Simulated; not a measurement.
**Single-point calculation, with input and output: VIr$_{3}$ (charge +0.1)**

VIr$_{3}$ (8 atoms in the cell, total charge +0.1), computed with DFT PBEsol, scalar-relativistic, plane waves, PAW, no spin polarisation.

The structure derives from a Materials Project entry. Figures and captions count atoms from 1; the log counts them from 0 in places.

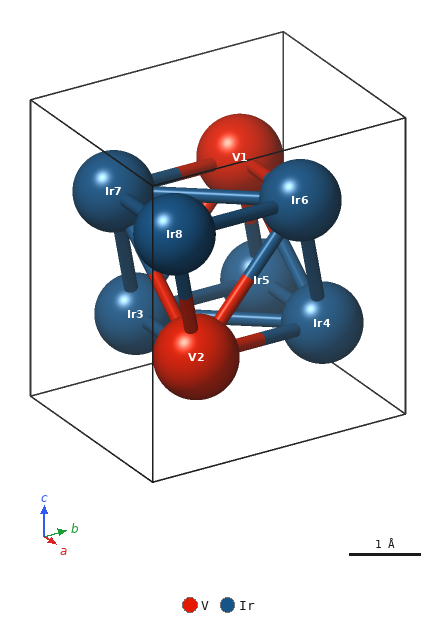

The structure as given in the input (ball-and-stick view of the cell of the calculation, seen slightly off an axis; atoms are numbered from 1 in the order of the input). An atom can appear more than once, as a periodic image. Near neighbours in the periodic cell (some may lie outside the picture): V has 12 Ir at 2.67 to 2.72 Å; Ir has 8 Ir at 2.68 to 2.73 Å and 4 V at 2.67 to 2.72 Å.

## Key numbers

| quantity | value |
| --- | --- |
| outcome | converged |
| space group (tolerance 0.01 Å) | P6₃/mmc (194) |
| electrons treated | 127.900 |
| free energy | −76571.2584 eV |
| Fermi energy | 23.531 eV |
| gap on the k-point mesh | none (metallic) |
| pressure | −5.67 GPa |
| largest force (length of the vector) | 0.021 eV/Å |
| hardware | 2 threads of Arm Neoverse N1, 98 GiB of memory available, shared host |
| wall time | 65 s (CPU time 2.1 min) |
| peak memory | 0.65 GiB |

## Remarks

The cell is charged and computed with a neutralising background, so its energy and pressure depend on the cell and aren't those of a real crystal. The run has no spin polarisation, so a magnetic state may lie lower. Spin–orbit coupling is left out, which matters for Ir.

## Input
```yaml
crystal:
  lattice:
    - [5.4343498363, 0.0, 0.0]
    - [-2.7171749181, 4.7062850113, 0.0]
    - [0.0, 0.0, 4.33421918]
  atoms:
    - { symbol: V, position: [0.33333333, 0.66666667, 0.75] }
    - { symbol: V, position: [0.66666667, 0.33333333, 0.25] }
    - { symbol: Ir, position: [0.16742562, 0.33485124, 0.25] }
    - { symbol: Ir, position: [0.66514876, 0.83257438, 0.25] }
    - { symbol: Ir, position: [0.16742562, 0.83257438, 0.25] }
    - { symbol: Ir, position: [0.83257438, 0.66514876, 0.75] }
    - { symbol: Ir, position: [0.33485124, 0.16742562, 0.75] }
    - { symbol: Ir, position: [0.83257438, 0.16742562, 0.75] }
total_charge: 0.1
basis:
  ecutwfc: 420
  fft_grid_basis: typed
kpoints:
  mp_grid: { grid: [9, 9, 8] }
hamiltonian:
  xc: pbesol
  pseudopotentials: { kind: paw }
scf:
  occupations: { method: gaussian, width: 0.05 }
output:
  forces: true
  stress: true
  eigenvalues: true
  bader: true
  write_density: true
  volumetric_format: npy
```

Launched with:
```bash
dft run input.yaml --threads 2 --pin off --max-ram 4096MiB --backend cpu --events-out ev --progress --plain --runs-dir out
```

## Log
```
Engine: dft, aarch64-unknown-linux-gnu
Pseudopotentials: kind: paw
Pseudopotential: V, paw, valence charge 13, recommended cutoff 420 eV (normal), V.paw
Pseudopotential: Ir, paw, valence charge 17, recommended cutoff 420 eV (normal), Ir.paw
Functional definition: PBEsol
  exchange = pbesol_x
  correlation = pbesol_c
Crystal: 8 atoms, lattice volume = 110.850 Å³
Basis set: ecut = 420 eV, 2169 PW (Γ), exchange–correlation on 80×80×60 points (8 copies of the dense FFT grid, shifted against one another)
Bands: 77, of which v1, the nominal top of the filled ones, is band 64 counted from 1 (63 counted from 0)
Symmetry: 24 space group operations
Space group: P63/mmc (ITA 194), of the structure as read, at distance tolerance 4.8e-5 Å
k-points: 60 of 648
Non-local potential: V, projectors of the file, l = 0: 3, l = 1: 2, l = 2: 3, l = 3: 1
Non-local potential: Ir, projectors of the file, l = 0: 3, l = 1: 2, l = 2: 2, l = 3: 1
PAW form: soft (Blöchl's): semilocal exchange-correlation on the pseudo side does not see the compensation charge
PAW frozen core: V, regenerated for the run's functional, and the local potential with it (the file was generated under x = pbe(κ = 0.804, μ = 0.2195149727645171), c = pbe(β = 0.06672455060314922))
PAW frozen core: Ir, regenerated for the run's functional, and the local potential with it (the file was generated under x = pbe(κ = 0.804, μ = 0.2195149727645171), c = pbe(β = 0.06672455060314922))
PAW one-centre angular grid: V, 590 points (default); XC on 64 Gauss nodes
PAW one-centre angular grid: Ir, 590 points (default); XC on 64 Gauss nodes
Initial density: superposition of atomic densities (neutral atoms scaled as one to the charged cell's electrons: chi_scale 0, normalization atom), corrected by the library's trained network
Initial wavefunctions: pseudopotential atomic-orbital guess
Functional: x = pbesol(κ = 0.804, μ = 0.12345679012345678), c = pbesol(β = 0.046)
SCF iter   1: F=—  HF=-76571.258592 eV  |F-HF|=—  |Δ(HF+E_count)|=         —  Δρ=9.29e-3  dr2=4.20e-2  ethr=1.77e-3  ⟨swp⟩=4.7  Hψ=14079  notcnv=0  defer=1
preconditioner: auto → Resta (q_TF=auto, 2.794 Å⁻¹)  ε∞=27.9  [insulator: Δε(μ)=0.055 eV  Ē_g=5.439 eV  σ=0.050 eV  W_gap=0.54  n_scr=44 (ndim 8)  ℏωp=28.2 eV  f_vac=0.000  D(μ)=1.10/eV (n_scr^D=6)  ε∞_Penn≈27.9]
SCF iter   2: F=—  HF=-76571.258660 eV  |F-HF|=—  |Δ(HF+E_count)|=   6.76e-5  Δρ=5.09e-3  dr2=1.26e-2  ethr=3.28e-5  ⟨swp⟩=2.0  Hψ=7389  notcnv=0  defer=363
SCF iter   3: F=—  HF=-76571.258409 eV  |F-HF|=—  |Δ(HF+E_count)|=   2.51e-4  Δρ=5.68e-4  dr2=2.15e-4  ethr=9.87e-6  ⟨swp⟩=2.0  Hψ=6062  notcnv=0  defer=252
automatic band count: iteration 3 solves 75 bands in place of 77: the levels show a gap, and the empty bands left out lie too high to hold charge; the band table lists the bands solved (type scf.n_extra_bands for more)
SCF iter   4: F=—  HF=-76571.258420 eV  |F-HF|=—  |Δ(HF+E_count)|=   1.08e-5  Δρ=1.16e-4  dr2=2.27e-5  ethr=1.68e-7  ⟨swp⟩=2.3  Hψ=6981  notcnv=0  defer=252
SCF iter   5: F=—  HF=-76571.258447 eV  |F-HF|=—  |Δ(HF+E_count)|=   2.79e-5  Δρ=2.03e-5  dr2=2.49e-7  ethr=1.77e-8  ⟨swp⟩=2.0  Hψ=4771  notcnv=0  defer=252
SCF iter   6: F=-76571.258447 eV  HF=-76571.258447 eV  |F-HF|=1.35e-8  |Δ(HF+E_count)|=   1.67e-8  Δρ=5.11e-6  dr2=2.40e-8  ethr=7.82e-11  ⟨swp⟩=7.0  Hψ=16049  notcnv=0
SCF 1 converged in 6 iterations: F = -76571.258447 eV  dr2 = 2.40e-8
  greatest PAW one-centre occupation: 1.000 electrons in one spin orbital (limit 2), on the Ir atom at site 7 (counted from 0), in its partial waves of l = 0
```

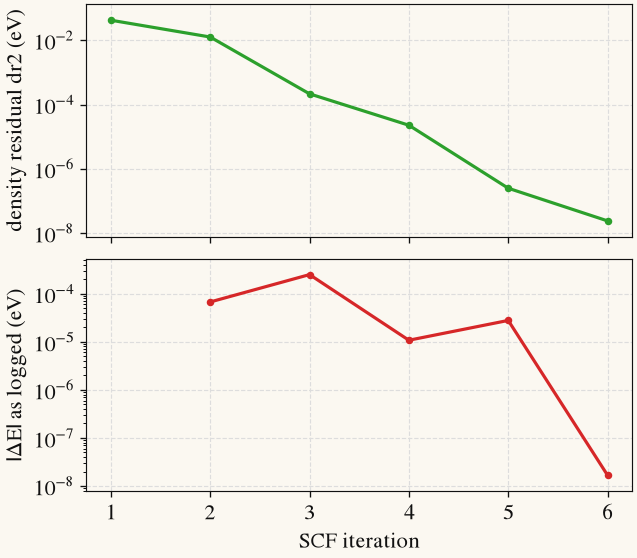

Convergence of the self-consistent field: density residual dr2 and size of the energy change against the SCF iteration. The residual falls at every step.

```
SCF converged after 6 iterations
Free energy (F): -76571.258447 eV
Harris-Foulkes:  -76571.258447 eV  (|F-HF|=1.35e-8)
Internal energy: -76571.256978 eV  (E = F + TS)
E sigma→0 (E₀):  -76571.257713 eV
Entropy (-TS):   -0.001469 eV (-0.184 meV/atom)
Fermi energy:    23.530683 eV
--- Per-component energies (eV) ---
  E_band       = -831.895529
  E_kinetic    = 4404.836474
  E_local      = -8219.782777  (includes V_loc(G=0)·N_el)
  E_nonlocal   = 360.573069
  E_hartree    = 3273.594678
  E_xc         = -1858.663726
  E_vxc        = -2128.866396  (∫ρ·V_xc dr)
  E_paw        = -56701.134072  (= ΣΔE_a)
  E_vpaw       = -1795.850760  (= ΣTr[D̂ρ^β])
  E_aug_tail   = 0.000806  (compensation charges beyond the density's cutoff)
  E_ewald      = -17832.572496
  E_core_change = 1.891067  (= ΣΔE_core)
  E_smearing   = -0.001469  (= −TS)
  E_closure    = -0.000000  (closes the sum)
  E_deformation_potential = 3.179848  (in the stress; not in F)
  Σ components = -76571.258447   (vs F -76571.258447, Δ=0.00e0)
--- Forces (eV/Å), atoms counted from 1 ---
  atom   1  V     -0.00000000     0.00000000     0.00000000
  atom   2  V      0.00000000    -0.00000000     0.00000000
  atom   3  Ir    -0.00000000    -0.02082257     0.00000000
  atom   4  Ir     0.01803288     0.01041129     0.00000000
  atom   5  Ir    -0.01803288     0.01041129     0.00000000
  atom   6  Ir     0.00000000     0.02082257     0.00000000
  atom   7  Ir    -0.01803288    -0.01041129     0.00000000
  atom   8  Ir     0.01803288    -0.01041129     0.00000000
  max |Σ_I F_I| component: 1.04e-17 eV/Å
--- Stress (GPa, compression-positive) ---
       -5.718089       0.000000       0.000000
        0.000000      -5.718089       0.000000
        0.000000       0.000000      -5.564995
  P = ⅓ Tr σ = -5.6671 GPa (-56.671 kbar)
--- Band table (eV; the first three rows and the last of 60) ---
  k-point 0: bands = ["-69.0331", "-68.9871", "-68.9871", "-68.9804", "-68.9611", "-68.9611", "-40.7901", "-40.7889", "-26.2338", "-26.1680", "-26.0927", "-25.9925", "-25.9925", "-25.9591", "-25.9591", "-25.9528", "-25.9528", "-25.8008", "-25.6651", "-25.6651", "-25.6200", "-25.6200", "-25.5965", "-25.5965", "-25.5836", "-25.5748", "-14.7543", "-14.7543", "-14.7492", "-14.7492", "-14.6873", "-14.6818", "13.3812", "16.3768", "16.7705", "16.9933", "16.9933", "17.0004", "17.0004", "17.0271", "17.3741", "17.9124", "17.9124", "19.6798", "20.0461", "20.0461", "20.4722", "20.6080", "20.6080", "20.6168", "20.6476", "20.6476", "21.5503", "21.5503", "21.5525", "21.5525", "21.9826", "21.9826", "22.0882", "22.2216", "22.2216", "22.7799", "23.5959", "24.6636", "24.9963", "24.9963", "25.1428", "25.1624", "25.3509", "25.3509", "25.6697", "25.6697", "25.7716", "25.7716", "27.1117"]
  k-point 1: bands = ["-69.0311", "-68.9861", "-68.9861", "-68.9824", "-68.9621", "-68.9621", "-40.7901", "-40.7890", "-26.2325", "-26.1728", "-26.0710", "-26.0448", "-26.0448", "-25.9767", "-25.9767", "-25.8869", "-25.8869", "-25.7927", "-25.6651", "-25.6651", "-25.6203", "-25.6203", "-25.5934", "-25.5920", "-25.5917", "-25.5917", "-14.7538", "-14.7538", "-14.7490", "-14.7490", "-14.6875", "-14.6828", "13.5521", "16.3549", "16.7165", "16.7748", "16.7748", "16.8180", "17.0738", "17.0738", "17.8516", "18.2651", "18.2651", "19.4159", "19.4159", "19.6443", "19.8208", "20.6355", "20.6355", "20.9443", "20.9443", "20.9679", "21.4103", "21.4103", "21.4366", "21.4366", "22.4050", "22.4050", "22.5364", "22.5872", "22.5872", "22.5876", "23.2267", "24.5549", "24.9447", "24.9935", "24.9935", "25.1290", "25.3137", "25.3137", "25.5752", "25.5752", "25.6570", "25.6570", "26.8474"]
  k-point 2: bands = ["-69.0254", "-68.9881", "-68.9833", "-68.9833", "-68.9649", "-68.9649", "-40.7901", "-40.7892", "-26.2284", "-26.1837", "-26.0905", "-26.0905", "-26.0190", "-26.0190", "-26.0118", "-25.8030", "-25.8030", "-25.7694", "-25.6653", "-25.6653", "-25.6471", "-25.6206", "-25.6206", "-25.6159", "-25.5861", "-25.5861", "-14.7524", "-14.7524", "-14.7486", "-14.7486", "-14.6881", "-14.6850", "14.0378", "16.1898", "16.5596", "16.5596", "16.5974", "16.9215", "17.2438", "17.2438", "18.4376", "18.5869", "18.5869", "18.7077", "18.7077", "18.8205", "20.2369", "20.8079", "20.8079", "20.8537", "21.0879", "21.0879", "21.3283", "21.3283", "21.4651", "21.4651", "21.5386", "22.7797", "22.7797", "23.0531", "23.6266", "23.6619", "23.6619", "23.8412", "24.8516", "24.8803", "24.8803", "24.9311", "24.9311", "25.0894", "25.4598", "25.4598", "25.5922", "25.5922", "26.1254"]
  k-point 59: bands = ["-68.9915", "-68.9915", "-68.9895", "-68.9895", "-68.9741", "-68.9741", "-40.7902", "-40.7902", "-26.0590", "-26.0590", "-26.0551", "-26.0551", "-26.0259", "-26.0259", "-25.8730", "-25.8730", "-25.8148", "-25.8148", "-25.7297", "-25.7297", "-25.7163", "-25.7163", "-25.6309", "-25.6309", "-25.6140", "-25.6140", "-14.7583", "-14.7583", "-14.7578", "-14.7578", "-14.6882", "-14.6882", "16.9758", "16.9758", "17.0519", "17.0519", "18.0039", "18.0039", "18.1557", "18.1557", "18.6664", "18.6664", "18.7204", "18.7204", "19.1352", "19.1352", "19.6100", "19.6100", "19.7299", "19.7299", "20.0883", "20.0883", "20.4676", "20.4676", "20.7327", "20.7327", "21.5151", "21.5151", "22.2474", "22.2474", "22.3930", "22.3930", "22.7161", "22.7161", "24.1934", "24.1934", "24.6274", "24.6274", "24.8946", "24.8946", "24.9432", "24.9432", "25.2137", "25.2137", "25.4592"]
--- Bader charges: 8 sites ---
  site symbol  charge [e]  shift [e]
     0      V      1.2918     0.0035
     1      V      1.2918     0.0035
     2     Ir     -0.4139     0.0012
     3     Ir     -0.4139     0.0012
     4     Ir     -0.4139     0.0012
     5     Ir     -0.4139     0.0012
     6     Ir     -0.4139     0.0012
     7     Ir     -0.4139     0.0012
  estimated error of the sums over rays = 3.9e-4 e
```
